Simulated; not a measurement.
# CH3ClF2OSi: reading failed and doubtful runs

Aim: try 3 inputs for CH3ClF2OSi as typed, read how each ends, and find what has to change.

Method: the settings change from run to run; program: unnamed code, Gaussian basis.

## (1) The molecule

The structure was relaxed beforehand with PBE0-D4 in a triple-zeta def2 set.

9 atoms, charge 0, spin multiplicity 1.

Atoms are counted from 1 here; the program's logs count them from 0.

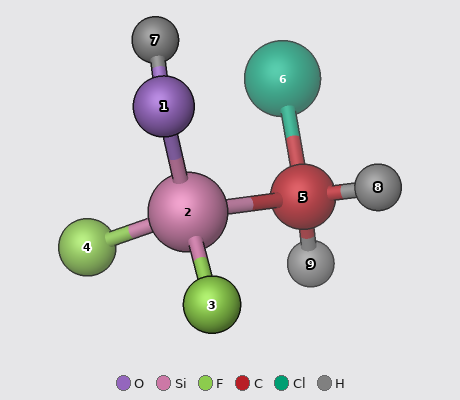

The geometry (oxygen purple, silicon pink, fluorine green, carbon red, chlorine teal, hydrogen grey); atoms are numbered from 1 in the order of the file.

## (2) Input 1

in.yaml reads:

```yaml
crystal:
  periodic: [false, false, false]
  atoms:
    - {symbol: O, position_ang: [1.757163, -0.664530, -0.125721]}
    - {symbol: Si, position_ang: [0.304581, -0.263392, -0.715952]}
    - {symbol: F, position_ang: [0.514301, 0.612758, -2.043428]}
    - {symbol: F, position_ang: [-0.529891, -1.611974, -1.139020]}
    - {symbol: C, position_ang: [-0.753877, 0.638719, 0.494348]}
    - {symbol: Cl, position_ang: [-0.785711, -0.211665, 1.980167]}
    - {symbol: H, position_ang: [1.789046, -1.136779, 0.733803]}
    - {symbol: H, position_ang: [-0.409932, 1.738919, 0.672256]}
    - {symbol: H, position_ang: [-1.794502, 0.832427, 0.134481]}
basis:
  gaussian: {orbitals: x2c-TZVPPall}
magnetization: {spin_polarized: true, initial_magnetization: 0}
hamiltonian: {xc: {name: wB97X-D}, pseudopotentials: {relativity: none}}
scf: {lower_state_search: full}
output: {forces: true}
```

Command:

```console
> dft run in.yaml --threads 4 --pin off --events-out ev --progress --plain --max-ram 10444MiB
```

The program printed:

```text
Error: YAML parse error: error: line 16 column 19: hamiltonian.xc: no functional is named "wB97X-D"; the names, which are not case-sensitive, are SVWN5, SPW92, PBE, PBE0, PBEsol, revPBE, revPBE0, RPBE, rPW86-PBE, HSE06, wPBEh, LC-wPBE, HISS, HF, BLYP, B3LYP, B3LYP5, BHLYP, CAM-B3LYP, r2SCAN, r2SCANh, r2SCAN0, r2SCAN50, B97, wB97, wB97X, wB97X-V, B97M-V, wB97M-V, B2PLYP, B2GP-PLYP, PBE0-DH, PBE-QIDH
  --> <input>:16:19
   |
14 |   gaussian: {orbitals: x2c-TZVPPall}
15 | magnetization: {spin_polarized: true, initial_magnetization: 0}
16 | hamiltonian: {xc: {name: wB97X-D}, pseudopotentials: {relativity: none}}
   |                   ^ hamiltonian.xc: no functional is named "wB97X-D"; the names, which are not case-sensitive, are SVWN5, SPW92, PBE, PBE0, PBEsol, revPBE, revPBE0, RPBE, rPW86-PBE, HSE06, wPBEh, LC-wPBE, HISS, HF, BLYP, B3LYP, B3LYP5, BHLYP, CAM-B3LYP, r2SCAN, r2SCANh, r2SCAN0, r2SCAN50, B97, wB97, wB97X, wB97X-V, B97M-V, wB97M-V, B2PLYP, B2GP-PLYP, PBE0-DH, PBE-QIDH
17 | scf: {lower_state_search: full}
18 | output: {forces: true}
   |
```

Run time: 0.05 s. Hardware: 4 threads of Arm Neoverse V1, shared host.

Diagnosis: The program refused the input. The method's name isn't one that the program takes here. Its coordinates are also moved off the relaxed structure. To mend it, name a functional that the program knows.

## (3) Input 2

in.yaml reads:

```yaml
crystal:
  periodic: [false, false, false]
  atoms:
    - {symbol: O, position_ang: [1.410595, -0.557402, 0.076071]}
    - {symbol: Si, position_ang: [0.216165, -0.149481, -0.634864]}
    - {symbol: F, position_ang: [0.790443, 0.528587, -1.921307]}
    - {symbol: F, position_ang: [-0.351866, -1.691542, -1.200405]}
    - {symbol: C, position_ang: [-0.869713, 0.728511, 0.361444]}
    - {symbol: Cl, position_ang: [-1.089327, -0.263185, 1.841780]}
    - {symbol: H, position_ang: [1.628721, -1.157876, 0.523332]}
    - {symbol: H, position_ang: [-0.074749, 1.637745, 0.528607]}
    - {symbol: H, position_ang: [-1.805928, 0.949869, -0.000970]}
basis:
  gaussian: {orbitals: def2-SVPD}
hamiltonian: {xc: {name: HF}}
correlation: {active_space: {window: {electrons: 3, orbitals: 2}}}
accuracy: high
output: {forces: true}
```

Same command.

The program printed:

```text
Functional definition: HF
  name "HF"
  cite "Fock, Z. Phys. 61, 126 (1930) doi:10.1007/BF01340294"
  parent pbe
  exchange = exact_x
  correlation = 0
3173 factors; integrals over basis functions are off by at most 3.6e-9 eV
mean field evaluation 1: about -28877.9870 eV, gradient 4.9e1 eV
mean field evaluation 2: about -28878.0011 eV, gradient 4.9e1 eV
mean field evaluation 4: about -28882.1568 eV, gradient 3.2e0 eV
mean field evaluation 8: about -28882.1893 eV, gradient 2.4e-4 eV
mean field -28882.18931787 eV, -1061.4008803807 hartree, gradient 8.0e-9 eV, S^2 0.000000; 0 other end points of the search recorded, 0 dependent functions left out
reference -28882.18931787 eV, -1061.4008803807 hartree; 33, 33 occupied and 131, 131 virtual orbitals, 3173 factors
Error: 3 electrons in 2 orbitals form no window around the highest filled level of the reference
```

Wall time 4.1 s (4 threads of Arm Neoverse V1, shared host); peak memory 0.79 GiB.

Diagnosis: It ended in an error. The active space doesn't fit the electrons. Its coordinates are also moved off the relaxed structure. Cure: choose a window whose electrons and orbitals fit the reference.

## (4) Input 3

in.yaml reads:

```yaml
crystal:
  periodic: [false, false, false]
  atoms:
    - {symbol: O, position_ang: [1.740351, -0.644061, -0.137224]}
    - {symbol: Si, position_ang: [0.282181, -0.275343, -0.721389]}
    - {symbol: F, position_ang: [0.519030, 0.590496, -2.019645]}
    - {symbol: F, position_ang: [-0.514396, -1.569503, -1.159826]}
    - {symbol: C, position_ang: [-0.769652, 0.682417, 0.475211]}
    - {symbol: Cl, position_ang: [-0.798336, -0.207569, 2.028026]}
    - {symbol: H, position_ang: [1.791197, -1.084840, 0.712818]}
    - {symbol: H, position_ang: [-0.362443, 1.674433, 0.670395]}
    - {symbol: H, position_ang: [-1.799433, 0.787867, 0.134434]}
basis:
  gaussian: {orbitals: def2-SVPD}
magnetization: {spin_polarized: true, initial_magnetization: 4}
hamiltonian: {xc: {name: r2SCAN0}}
scf: {lower_state_search: light}
output: {forces: true}
```

The command is unchanged.

The program printed, shortened:

```text
Functional definition: r2SCAN0
  name "r2SCAN0"
  cite "Bursch, Neugebauer, Ehlert & Grimme, J. Chem. Phys. 156, 134105 (2022) doi:10.1063/5.0086040"
  cite "Furness, Kaplan, Ning, Perdew & Sun, J. Phys. Chem. Lett. 11, 8208 (2020) doi:10.1021/acs.jpclett.0c02405"
  cite "Furness, Kaplan, Ning, Perdew & Sun, J. Phys. Chem. Lett. 11, 9248 (2020) doi:10.1021/acs.jpclett.0c03077"
  parent r2scan
[...]
1447 factors; their error is unknown
[...]
mean field -28938.88965668 eV, -1063.4845793991 hartree, gradient 2.7e-5 eV, S^2 6.010993; 6 other end points of the search recorded, 0 dependent functions left out
[...]
reference -28938.88967707 eV, -1063.4845801482 hartree; 35, 31 occupied and 129, 133 virtual orbitals, 1447 factors
Total energy: -28938.88967707 eV, -1063.4845801482 hartree
Atom 0 at     1.740351    -0.644061    -0.137224 Å, force     0.822908     0.932700    -1.085244 eV/Å
Atom 1 at     0.282181    -0.275343    -0.721389 Å, force     1.278143    -1.051681    -0.854322 eV/Å
Atom 2 at     0.519030     0.590496    -2.019645 Å, force    -0.036758     0.583226    -0.722782 eV/Å
Atom 3 at    -0.514396    -1.569503    -1.159826 Å, force    -0.948894    -0.444987    -0.354079 eV/Å
Atom 4 at    -0.769652     0.682417     0.475211 Å, force    -0.434104     3.617830    -3.936596 eV/Å
Atom 5 at    -0.798336    -0.207569     2.028026 Å, force    -0.703965    -3.063817     6.304357 eV/Å
Atom 6 at     1.791197    -1.084840     0.712818 Å, force     0.076505    -0.618155     1.233770 eV/Å
Atom 7 at    -0.362443     1.674433     0.670395 Å, force     0.930492     0.559159     0.080081 eV/Å
Atom 8 at    -1.799433     0.787867     0.134434 Å, force    -0.984328    -0.514275    -0.665185 eV/Å
Dipole moment:    -0.538126     0.302804     0.296895 e Å
```

It took 31 s on 4 threads of Arm Neoverse V1, shared host; peak memory 1 GiB.

What is wrong: It ended without an error, which proves nothing about the input. The spin is set far too high for this molecule. It asks for 4 unpaired electrons; the ground state has 0. Its energy belongs to an excited spin state, not the ground state. Fix: set initial_magnetization back to that of the ground state.

## (5) Summary

| input | level | ended | cause | time |
| --- | --- | --- | --- | --- |
| 1 | wB97X-D/x2c-TZVPPall | refused | the method's name isn't one that the program takes here | 0.05 s |
| 2 | HF/def2-SVPD | stopped by an error | the active space doesn't fit the electrons | 4.1 s |
| 3 | r2SCAN0/def2-SVPD | converged | the spin is set far too high for this molecule | 31 s |

In words: 1 refused, 1 stopped by an error, 1 converged. A refusal costs next to no computing time. The dangerous case is the input that converges on a wrong geometry, charge, spin, basis or grid: often only a look at the input shows it.
